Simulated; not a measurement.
**AlNH3 (quartet): correlated methods under varied settings**

What do other methods and options give for AlNH3 (quartet) at this geometry, and how long do they take?

The runs use an electronic-structure code, Gaussian basis; the settings change from run to run.

25 further runs of the same task are left out: 4 for a known fault of the program, 8 that didn't finish, 13 set aside as unsound or not needed.

## 1. The system

The geometry is a PBE0/def2-TZVP stationary point (not a proven minimum) of the parent state, kept for this charge and spin.

5 atoms, charge 0, spin multiplicity 4.

Atoms are counted from 1 here; the program's logs count them from 0.

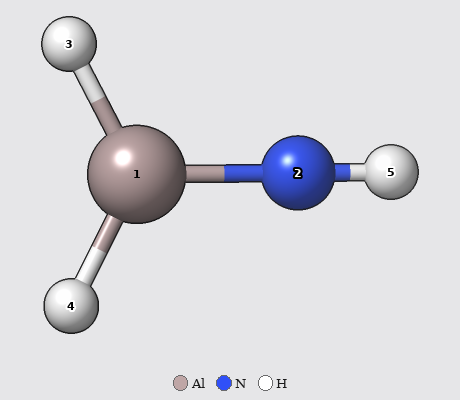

The structure; aluminium light grey, nitrogen blue, hydrogen white; atoms are numbered from 1 in the order of the file.

## 2. HF/STO-3G

The input, in.yaml:

```yaml
crystal:
  periodic: [false, false, false]
  atoms:
    - {symbol: Al, position_ang: [0.000000, 0.000000, 0.585096]}
    - {symbol: N, position_ang: [0.000000, 0.000000, -1.159176]}
    - {symbol: H, position_ang: [0.000000, 1.407264, 1.304973]}
    - {symbol: H, position_ang: [0.000000, -1.407264, 1.304973]}
    - {symbol: H, position_ang: [0.000000, 0.000000, -2.164038]}
basis:
  gaussian: {orbitals: STO-3G}
magnetization: {spin_polarized: true, initial_magnetization: 3}
hamiltonian: {xc: hf}
output: {forces: true, orbitals: {seedname: orbitals}}
```

Launch:

```bash
dft run in.yaml --threads 1 --pin off --events-out ev --progress --plain --max-ram 2393MiB
```

Log:

```text
Functional definition: HF
  name "HF"
  cite "Fock, Z. Phys. 61, 126 (1930) doi:10.1007/BF01340294"
  parent pbe
  exchange = exact_x
  correlation = 0
195 factors; integrals over basis functions are off by at most 2.1e-5 eV
mean field evaluation 1: about -8003.3143 eV, gradient 1.0e1 eV
mean field evaluation 2: about -8003.3722 eV, gradient 1.0e1 eV
mean field evaluation 4: about -8004.7346 eV, gradient 1.5e0 eV
mean field evaluation 8: about -8004.8578 eV, gradient 1.8e-3 eV
mean field evaluation 16: about -8006.0275 eV, gradient 3.3e-1 eV
mean field evaluation 32: about -8004.8644 eV, gradient 1.7e0 eV
mean field -8006.03153821 eV, -294.2162323462 hartree, gradient 1.8e-5 eV, S^2 3.790759; 1 other end points of the search recorded, 0 dependent functions left out
the calculation of the forces begins
reference -8006.03153821 eV, -294.2162323462 hartree; 13, 10 occupied and 4, 7 virtual orbitals, 195 factors
Total energy: -8006.03153821 eV, -294.2162323462 hartree
Atom 0 at     0.000000     0.000000     0.585096 Å, force    -0.000000     0.000000     9.628121 eV/Å
Atom 1 at     0.000000     0.000000    -1.159176 Å, force     0.000000    -0.000000    -3.022369 eV/Å
Atom 2 at     0.000000     1.407264     1.304973 Å, force    -0.000000    -1.755774    -1.673516 eV/Å
Atom 3 at     0.000000    -1.407264     1.304973 Å, force    -0.000000     1.755774    -1.673516 eV/Å
Atom 4 at     0.000000     0.000000    -2.164038 Å, force    -0.000000     0.000000    -3.258719 eV/Å
Dipole moment:     0.000000     0.000000    -1.298312 e Å
```

Wall time 0.15 s (1 thread of Arm Neoverse V1, shared host).

From the report: ⟨S²⟩ of the determinant 3.791 (pure quartet: 3.75).

## 3. CCSD(T) on ROHF/STO-3G

Edit in.yaml of step 2 so:

```diff
@@ -9,5 +9,4 @@
 basis:
-  gaussian: {orbitals: STO-3G}
-magnetization: {spin_polarized: true, initial_magnetization: 3}
-hamiltonian: {xc: hf}
-output: {forces: true, orbitals: {seedname: orbitals}}
+  gaussian: {orbitals: STO-3G, fitting: {mean_field: def2-universal-jkfit}}
+magnetization: {spin_polarized: false, initial_magnetization: 3}
+correlation: {method: ccsd_t, electrons: all, diis_vectors: 2}
```

The command is unchanged.

Log:

```text
Functional definition: HF
  name "HF"
  cite "Fock, Z. Phys. 61, 126 (1930) doi:10.1007/BF01340294"
  parent pbe
  exchange = exact_x
  correlation = 0
259 factors; integrals over basis functions are off by at most 7.0e-3 eV
mean field evaluation 1: about -8003.1352 eV, gradient 1.0e1 eV
mean field evaluation 2: about -8004.3645 eV, gradient 3.4e0 eV
mean field evaluation 4: about -8004.6750 eV, gradient 1.5e0 eV
mean field evaluation 8: about -8004.7368 eV, gradient 1.9e-4 eV
mean field evaluation 16: about -8005.7583 eV, gradient 1.5e-1 eV
mean field evaluation 32: about -7992.1022 eV, gradient 2.8e1 eV
mean field evaluation 64: about -8004.7368 eV, gradient 2.6e-2 eV
mean field evaluation 96: about -7998.2379 eV, gradient 7.1e0 eV
mean field evaluation 128: about -8005.7411 eV, gradient 1.5e0 eV
mean field evaluation 160: about -8004.7367 eV, gradient 8.4e-2 eV
mean field evaluation 192: about -8005.7602 eV, gradient 7.0e-3 eV
mean field evaluation 224: about -8002.5294 eV, gradient 1.0e1 eV
mean field evaluation 256: about -7994.2289 eV, gradient 4.2e0 eV
mean field -8005.76023910 eV, -294.2062622879 hartree, gradient 2.3e-6 eV, S^2 3.750000; 15 other end points of the search recorded, 0 dependent functions left out
mean field evaluation 288: about -8006.0424 eV, gradient 2.8e-2 eV
determinant -8005.76023910 eV, -294.2062622879 hartree, with singles and doubles -8008.15337807 eV, -294.2942085228 hartree
determinant -8004.73681721 eV, -294.1686522272 hartree, with singles and doubles -8006.95706704 eV, -294.2502449032 hartree
determinant -8001.91914795 eV, -294.0651047915 hartree, with singles and doubles -8004.62676052 eV, -294.1646077182 hartree
determinant -7999.26388694 eV, -293.9675257492 hartree, with singles and doubles -8002.82487502 eV, -294.0983896474 hartree
reference -8005.76023910 eV, -294.2062622879 hartree; 13, 10 occupied and 4, 7 virtual orbitals, 259 factors
second order -1.42958619 eV of doubles, -0.14324295 eV of singles
cycle   1  -2.39265491 eV  change    4.8e-4 eV  update   1.1e-3
cycle   2  -2.39228881 eV  change    3.7e-4 eV  update   7.5e-4
cycle   3  -2.39202495 eV  change    2.6e-4 eV  update   4.6e-4
cycle   4  -2.39210688 eV  change   -8.2e-5 eV  update   1.8e-4
cycle   5  -2.39232213 eV  change   -2.2e-4 eV  update   1.1e-4
cycle   6  -2.39241883 eV  change   -9.7e-5 eV  update   4.0e-5
cycle   7  -2.39247230 eV  change   -5.3e-5 eV  update   2.3e-5
cycle   8  -2.39252240 eV  change   -5.0e-5 eV  update   1.5e-5
cycle   9  -2.39253148 eV  change   -9.1e-6 eV  update   8.7e-6
perturbative correction -0.02486927 eV, -0.0009139289 hartree
Total energy: -8008.17763985 eV, -294.2951001268 hartree
```

Run time: 1.1 s. Hardware: 1 thread of Arm Neoverse V1, shared host.

From the report: correlation -2.4174 eV; T1 0.018; largest double amplitude 0.07.

## 4. MP2 on UHF/def2-mTZVP

Edit in.yaml of step 3 so:

```diff
@@ -9,4 +9,6 @@
 basis:
-  gaussian: {orbitals: STO-3G, fitting: {mean_field: def2-universal-jkfit}}
-magnetization: {spin_polarized: false, initial_magnetization: 3}
-correlation: {method: ccsd_t, electrons: all, diis_vectors: 2}
+  gaussian: {orbitals: def2-mTZVP}
+magnetization: {spin_polarized: true, initial_magnetization: 3}
+correlation: {method: mp2, electrons: outside_noble_gas}
+accuracy: high
+output: {forces: true}
```

Launched as before.

Log:

```text
Functional definition: HF
  name "HF"
  cite "Fock, Z. Phys. 61, 126 (1930) doi:10.1007/BF01340294"
  parent pbe
  exchange = exact_x
  correlation = 0
923 factors; integrals over basis functions are off by at most 3.9e-9 eV
mean field evaluation 1: about -8105.7295 eV, gradient 1.1e1 eV
mean field evaluation 2: about -8105.7977 eV, gradient 1.1e1 eV
mean field evaluation 4: about -8107.1882 eV, gradient 2.0e0 eV
mean field evaluation 8: about -8107.4062 eV, gradient 3.7e-1 eV
mean field evaluation 16: about -8107.4121 eV, gradient 9.2e-7 eV
mean field evaluation 32: about -8106.3275 eV, gradient 1.3e-6 eV
mean field evaluation 64: about -8103.0343 eV, gradient 1.8e1 eV
mean field -8107.41209698 eV, -297.9418991628 hartree, gradient 2.6e-8 eV, S^2 3.784842; 6 other end points of the search recorded, 0 dependent functions left out
6 core orbitals not correlated: weight in the atoms' cores, before any rotation towards them, 1.000 or more for the frozen orbitals, at most 0.000 for the correlated occupied ones
reference -8107.41209698 eV, -297.9418991628 hartree; 7, 4 occupied and 37, 40 virtual orbitals, 923 factors
second order -4.13511447 eV of doubles, -0.00000000 eV of singles
the calculation of the forces begins
Total energy: -8111.54721146 eV, -298.0938618169 hartree
Atom 0 at     0.000000     0.000000     0.585096 Å, force     0.000000     0.000000     6.283454 eV/Å
Atom 1 at     0.000000     0.000000    -1.159176 Å, force    -0.000000    -0.000000    -4.570619 eV/Å
Atom 2 at     0.000000     1.407264     1.304973 Å, force    -0.000000     0.167128    -0.487811 eV/Å
Atom 3 at     0.000000    -1.407264     1.304973 Å, force    -0.000000    -0.167128    -0.487811 eV/Å
Atom 4 at     0.000000     0.000000    -2.164038 Å, force     0.000000     0.000000    -0.737212 eV/Å
Dipole moment:    -0.000000     0.000000    -1.388822 e Å
```

Wall time 2.2 s (1 thread of Arm Neoverse V1, shared host).

From the report: ⟨S²⟩ of the determinant 3.785 (pure quartet: 3.75).

## 5. BCCD on ROHF/def2-mTZVP

Edit in.yaml of step 4 so:

```diff
@@ -10,5 +10,3 @@
   gaussian: {orbitals: def2-mTZVP}
-magnetization: {spin_polarized: true, initial_magnetization: 3}
-correlation: {method: mp2, electrons: outside_noble_gas}
-accuracy: high
-output: {forces: true}
+magnetization: {spin_polarized: false, initial_magnetization: 3}
+correlation: {method: bccd, electrons: outside_noble_gas}
```

Same command.

Log:

```text
Functional definition: HF
  name "HF"
  cite "Fock, Z. Phys. 61, 126 (1930) doi:10.1007/BF01340294"
  parent pbe
  exchange = exact_x
  correlation = 0
456 factors; integrals over basis functions are off by at most 1.1e-3 eV
mean field evaluation 1: about -8104.8505 eV, gradient 1.5e1 eV
mean field evaluation 2: about -8104.9190 eV, gradient 1.5e1 eV
mean field evaluation 4: about -8106.5421 eV, gradient 3.4e0 eV
mean field evaluation 8: about -8107.0952 eV, gradient 1.1e0 eV
mean field evaluation 16: about -8107.1029 eV, gradient 9.1e-6 eV
mean field evaluation 32: about -8103.5909 eV, gradient 3.7e0 eV
mean field evaluation 64: about -8103.6770 eV, gradient 8.7e-1 eV
mean field evaluation 96: about -8103.7342 eV, gradient 7.0e-1 eV
mean field evaluation 128: about -8096.6284 eV, gradient 3.4e1 eV
mean field evaluation 160: about -8106.3316 eV, gradient 1.8e0 eV
mean field evaluation 192: about -8100.8056 eV, gradient 3.3e1 eV
mean field evaluation 224: about -8104.6843 eV, gradient 2.0e0 eV
mean field evaluation 256: about -8103.6773 eV, gradient 4.3e-2 eV
mean field evaluation 288: about -8106.1012 eV, gradient 7.1e-1 eV
mean field evaluation 320: about -8100.8852 eV, gradient 3.7e0 eV
mean field evaluation 352: about -8101.1528 eV, gradient 2.9e-2 eV
mean field evaluation 384: about -8099.5194 eV, gradient 9.4e0 eV
mean field evaluation 416: about -8103.9791 eV, gradient 9.3e-4 eV
mean field evaluation 448: about -8105.9691 eV, gradient 3.7e0 eV
mean field evaluation 480: about -8102.5428 eV, gradient 4.3e0 eV
mean field evaluation 512: about -8101.6163 eV, gradient 6.2e-4 eV
mean field evaluation 544: about -8103.6774 eV, gradient 5.0e-4 eV
mean field evaluation 576: about -8103.7942 eV, gradient 7.8e-4 eV
mean field evaluation 608: about -8106.5142 eV, gradient 1.2e1 eV
mean field evaluation 640: about -8106.1076 eV, gradient 1.0e-2 eV
mean field evaluation 672: about -8103.9791 eV, gradient 4.0e-3 eV
mean field evaluation 704: about -8103.6774 eV, gradient 2.2e-3 eV
mean field evaluation 736: about -8103.0370 eV, gradient 4.4e-4 eV
mean field evaluation 768: about -8103.8061 eV, gradient 2.2e-2 eV
mean field evaluation 800: about -8102.0175 eV, gradient 1.1e1 eV
mean field evaluation 832: about -8103.9790 eV, gradient 1.4e-1 eV
mean field evaluation 864: about -8104.6508 eV, gradient 2.9e0 eV
mean field evaluation 896: about -8103.8061 eV, gradient 2.7e-3 eV
mean field evaluation 928: about -8103.0370 eV, gradient 3.3e-4 eV
mean field evaluation 960: about -8102.7206 eV, gradient 5.5e-4 eV
mean field evaluation 992: about -8101.6163 eV, gradient 2.1e-4 eV
mean field evaluation 1024: about -8102.3345 eV, gradient 4.9e0 eV
mean field evaluation 1056: about -8103.8611 eV, gradient 4.1e-1 eV
mean field -8107.10288373 eV, -297.9305357853 hartree, gradient 9.1e-6 eV, S^2 3.750000; 14 other end points of the search recorded, 0 dependent functions left out
mean field evaluation 1088: about -8106.3275 eV, gradient 9.2e-3 eV
determinant -8107.10288373 eV, -297.9305357853 hartree, with singles and doubles -8112.59915405 eV, -298.1325199942 hartree
determinant -8106.10761939 eV, -297.8939604954 hartree, with singles and doubles -8111.53623470 eV, -298.0934584284 hartree
determinant -8104.71705304 eV, -297.8428581246 hartree, with singles and doubles -8111.06920342 eV, -298.0762953453 hartree
determinant -8104.05414343 eV, -297.8184966457 hartree, with singles and doubles -8109.35028694 eV, -298.0131263301 hartree
determinant -8103.97914675 eV, -297.8157405688 hartree, with singles and doubles -8109.74159892 eV, -298.0275067802 hartree
determinant -8103.80611519 eV, -297.8093817760 hartree, with singles and doubles -8110.50238219 eV, -298.0554650495 hartree
determinant -8103.79422919 eV, -297.8089449736 hartree, with singles and doubles -8110.74134823 eV, -298.0642468895 hartree
determinant -8103.67738308 eV, -297.8046509584 hartree, with singles and doubles -8109.88432361 eV, -298.0327518158 hartree
6 core orbitals not correlated: weight in the atoms' cores, before any rotation towards them, 1.000 or more for the frozen orbitals, at most 0.000 for the correlated occupied ones
reference -8107.10288373 eV, -297.9305357853 hartree; 7, 4 occupied and 37, 40 virtual orbitals, 456 factors
second order -4.26827026 eV of doubles, -0.17780897 eV of singles
cycle   1  -5.50028657 eV  change   -4.0e-3 eV  update   2.3e-2
cycle   2  -5.49198317 eV  change    8.3e-3 eV  update   6.1e-3
cycle   3  -5.48734937 eV  change    4.6e-3 eV  update   4.0e-3
cycle   4  -5.48611403 eV  change    1.2e-3 eV  update   2.7e-3
cycle   5  -5.48674060 eV  change   -6.3e-4 eV  update   1.7e-3
cycle   6  -5.48683723 eV  change   -9.7e-5 eV  update   9.2e-4
cycle   7  -5.48700828 eV  change   -1.7e-4 eV  update   3.0e-4
cycle   8  -5.48714705 eV  change   -1.4e-4 eV  update   1.2e-4
cycle   9  -5.48716349 eV  change   -1.6e-5 eV  update   4.1e-5
cycle  10  -5.48715708 eV  change    6.4e-6 eV  update   1.7e-5
cycle  11  -5.48716367 eV  change   -6.6e-6 eV  update   6.8e-6
Total energy: -8112.59004739 eV, -298.1321853307 hartree
```

It took 8 s on 1 thread of Arm Neoverse V1, shared host.

From the report: correlation -5.4872 eV; largest double amplitude 0.04.

## 6. MP2 on ROHF/STO-3G

Edit in.yaml of step 5 so:

```diff
@@ -9,4 +9,4 @@
 basis:
-  gaussian: {orbitals: def2-mTZVP}
+  gaussian: {orbitals: STO-3G}
 magnetization: {spin_polarized: false, initial_magnetization: 3}
-correlation: {method: bccd, electrons: outside_noble_gas}
+correlation: {method: mp2, electrons: all}
```

The command is unchanged.

Log:

```text
Functional definition: HF
  name "HF"
  cite "Fock, Z. Phys. 61, 126 (1930) doi:10.1007/BF01340294"
  parent pbe
  exchange = exact_x
  correlation = 0
195 factors; integrals over basis functions are off by at most 2.1e-5 eV
mean field evaluation 1: about -8003.0577 eV, gradient 1.0e1 eV
mean field evaluation 2: about -8003.1153 eV, gradient 1.0e1 eV
mean field evaluation 4: about -8004.5706 eV, gradient 2.2e0 eV
mean field evaluation 8: about -8004.7261 eV, gradient 5.2e-2 eV
mean field evaluation 16: about -8005.3076 eV, gradient 1.7e0 eV
mean field evaluation 32: about -7999.2518 eV, gradient 8.0e-2 eV
mean field evaluation 64: about -8004.7250 eV, gradient 2.6e-5 eV
mean field evaluation 96: about -8001.9288 eV, gradient 4.4e-1 eV
mean field evaluation 128: about -8001.9251 eV, gradient 1.3e-3 eV
mean field -8005.74935972 eV, -294.2058624777 hartree, gradient 2.4e-6 eV, S^2 3.750000; 14 other end points of the search recorded, 0 dependent functions left out
mean field evaluation 160: about -8004.8578 eV, gradient 1.8e-3 eV
mean field evaluation 192: about -8002.1568 eV, gradient 6.5e-1 eV
reference -8005.74935972 eV, -294.2058624777 hartree; 13, 10 occupied and 4, 7 virtual orbitals, 195 factors
second order -1.43084310 eV of doubles, -0.14323613 eV of singles
Total energy: -8007.32343894 eV, -294.2637088224 hartree
```

It took 0.42 s on 1 thread of Arm Neoverse V1, shared host.

## 7. FCI states/STO-3G

Edit in.yaml of step 6 so:

```diff
@@ -9,4 +9,4 @@
 basis:
-  gaussian: {orbitals: STO-3G}
+  gaussian: {orbitals: STO-3G, point_charges: [{charge: -1.00, position_ang: [4.150, -0.298, -0.241]}]}
 magnetization: {spin_polarized: false, initial_magnetization: 3}
-correlation: {method: mp2, electrons: all}
+correlation: {active_space: {window: {electrons: 11, orbitals: 11}, states: [{multiplicity: 4, weights: [1, 1, 1, 1, 1]}], fixed_orbitals: true}}
```

Launched as before.

Log:

```text
Functional definition: HF
  name "HF"
  cite "Fock, Z. Phys. 61, 126 (1930) doi:10.1007/BF01340294"
  parent pbe
  exchange = exact_x
  correlation = 0
287 factors; integrals over basis functions are off by at most 2.6e-8 eV
mean field evaluation 1: about -8003.4628 eV, gradient 1.1e1 eV
mean field evaluation 2: about -8003.5228 eV, gradient 1.1e1 eV
mean field evaluation 4: about -8005.2995 eV, gradient 2.9e0 eV
mean field evaluation 8: about -8005.9422 eV, gradient 7.5e-1 eV
mean field evaluation 16: about -8005.9632 eV, gradient 1.4e-4 eV
mean field evaluation 32: about -8005.8949 eV, gradient 1.1e0 eV
mean field -8005.96315995 eV, -294.2137194914 hartree, gradient 1.5e-6 eV, S^2 3.750000; 4 other end points of the search recorded, 0 dependent functions left out
reference -8005.96315995 eV, -294.2137194914 hartree; 13, 10 occupied and 4, 7 virtual orbitals, 287 factors
state -8008.13256874 eV, -294.2934437941 hartree
state -8006.99857765 eV, -294.2517703901 hartree
state -8004.77962483 eV, -294.1702253779 hartree
state -8004.35452427 eV, -294.1546032206 hartree
state -8004.13906124 eV, -294.1466851003 hartree
Total energy: -8005.68087135 eV, -294.2033455766 hartree
```

It took 3.2 s on 1 thread of Arm Neoverse V1, shared host.

## 8. CCSDT(Q)/B on ROHF/STO-3G

The input, in.yaml:

```yaml
crystal:
  periodic: [false, false, false]
  atoms:
    - {symbol: Al, position_ang: [0.000000, 0.000000, 0.585096]}
    - {symbol: N, position_ang: [0.000000, 0.000000, -1.159176]}
    - {symbol: H, position_ang: [0.000000, 1.407264, 1.304973]}
    - {symbol: H, position_ang: [0.000000, -1.407264, 1.304973]}
    - {symbol: H, position_ang: [0.000000, 0.000000, -2.164038]}
basis:
  gaussian: {orbitals: STO-3G}
magnetization: {spin_polarized: false, initial_magnetization: 3}
correlation: {method: ccsdt_q_b, electrons: valence, diis_vectors: 4}
scf: {lower_state_search: full}
```

Same command.

Log:

```text
Functional definition: HF
  name "HF"
  cite "Fock, Z. Phys. 61, 126 (1930) doi:10.1007/BF01340294"
  parent pbe
  exchange = exact_x
  correlation = 0
287 factors; integrals over basis functions are off by at most 2.6e-8 eV
mean field evaluation 1: about -8003.0537 eV, gradient 1.0e1 eV
mean field evaluation 2: about -8003.1157 eV, gradient 1.0e1 eV
mean field evaluation 4: about -8004.5704 eV, gradient 2.2e0 eV
mean field evaluation 8: about -8004.7258 eV, gradient 5.2e-2 eV
mean field evaluation 16: about -8005.3074 eV, gradient 1.7e0 eV
mean field evaluation 32: about -8004.6437 eV, gradient 3.4e-1 eV
mean field evaluation 64: about -7999.6291 eV, gradient 6.6e0 eV
mean field evaluation 96: about -7999.7156 eV, gradient 2.9e0 eV
mean field evaluation 128: about -7999.1951 eV, gradient 1.8e0 eV
mean field evaluation 160: about -8005.5231 eV, gradient 5.0e0 eV
mean field evaluation 192: about -7957.3091 eV, gradient 5.6e1 eV
mean field evaluation 224: about -8005.7341 eV, gradient 2.3e-1 eV
mean field evaluation 256: about -7954.2258 eV, gradient 6.9e1 eV
mean field evaluation 288: about -8005.3264 eV, gradient 6.5e0 eV
mean field evaluation 320: about -8000.3415 eV, gradient 9.5e0 eV
mean field evaluation 352: about -8001.4374 eV, gradient 1.3e-1 eV
mean field evaluation 384: about -8001.9481 eV, gradient 2.5e-2 eV
mean field evaluation 416: about -8000.3536 eV, gradient 3.2e-2 eV
mean field evaluation 448: about -8005.7495 eV, gradient 3.7e-4 eV
mean field evaluation 480: about -7994.4102 eV, gradient 6.1e-2 eV
mean field -8005.74950536 eV, -294.2058678301 hartree, gradient 2.1e-6 eV, S^2 3.750000; 21 other end points of the search recorded, 0 dependent functions left out
mean field evaluation 512: about -8004.9595 eV, gradient 7.9e-1 eV
mean field evaluation 544: about -8001.9160 eV, gradient 4.5e0 eV
determinant -8005.74950536 eV, -294.2058678301 hartree, with singles and doubles -8007.97577963 eV, -294.2876819006 hartree
determinant -8004.72515096 eV, -294.1682235001 hartree, with singles and doubles -8006.75201927 eV, -294.2427095368 hartree
determinant -8001.90946595 eV, -294.0647489847 hartree, with singles and doubles -8004.42145212 eV, -294.1570627738 hartree
determinant -7999.25230281 eV, -293.9671000403 hartree, with singles and doubles -8002.61880789 eV, -294.0908168202 hartree
6 core orbitals not correlated: weight in the atoms' cores, before any rotation towards them, 0.999 or more for the frozen orbitals, at most 0.000 for the correlated occupied ones
reference -8005.74950536 eV, -294.2058678301 hartree; 7, 4 occupied and 4, 7 virtual orbitals, 287 factors
second order -1.25294675 eV of doubles, -0.14237360 eV of singles
cycle   1  -1.87161871 eV  change   -4.7e-1 eV  update   6.7e-2
cycle   2  -2.21026825 eV  change   -3.4e-1 eV  update   3.3e-2
cycle   3  -2.23454536 eV  change   -2.4e-2 eV  update   1.3e-2
cycle   4  -2.24815691 eV  change   -1.4e-2 eV  update   6.9e-3
cycle   5  -2.25493152 eV  change   -6.8e-3 eV  update   3.8e-3
cycle   6  -2.25419356 eV  change    7.4e-4 eV  update   1.6e-3
cycle   7  -2.25353764 eV  change    6.6e-4 eV  update   8.4e-4
cycle   8  -2.25343907 eV  change    9.9e-5 eV  update   5.3e-4
cycle   9  -2.25350209 eV  change   -6.3e-5 eV  update   3.4e-4
cycle  10  -2.25361685 eV  change   -1.1e-4 eV  update   1.6e-4
cycle  11  -2.25368695 eV  change   -7.0e-5 eV  update   8.1e-5
cycle  12  -2.25372357 eV  change   -3.7e-5 eV  update   4.9e-5
cycle  13  -2.25373466 eV  change   -1.1e-5 eV  update   2.9e-5
cycle  14  -2.25373119 eV  change    3.5e-6 eV  update   1.6e-5
cycle  15  -2.25372732 eV  change    3.9e-6 eV  update   1.1e-5
cycle  16  -2.25372572 eV  change    1.6e-6 eV  update   7.5e-6
cycle  17  -2.25372592 eV  change   -2.0e-7 eV  update   3.3e-6
cycle  18  -2.25372708 eV  change   -1.2e-6 eV  update   1.9e-6
cycle  19  -2.25372821 eV  change   -1.1e-6 eV  update   1.2e-6
cycle  20  -2.25372925 eV  change   -1.0e-6 eV  update   8.0e-7
cycle  21  -2.25372969 eV  change   -4.4e-7 eV  update   5.8e-7
perturbative correction -0.00025592 eV, -0.0000094047 hartree
Total energy: -8008.00349097 eV, -294.2887002734 hartree
```

It took 3.1 s on 1 thread of Arm Neoverse V1, shared host.

From the report: correlation -2.2540 eV; T1 0.026; largest double amplitude 0.07.

(Part 1 of 2 ends here.)
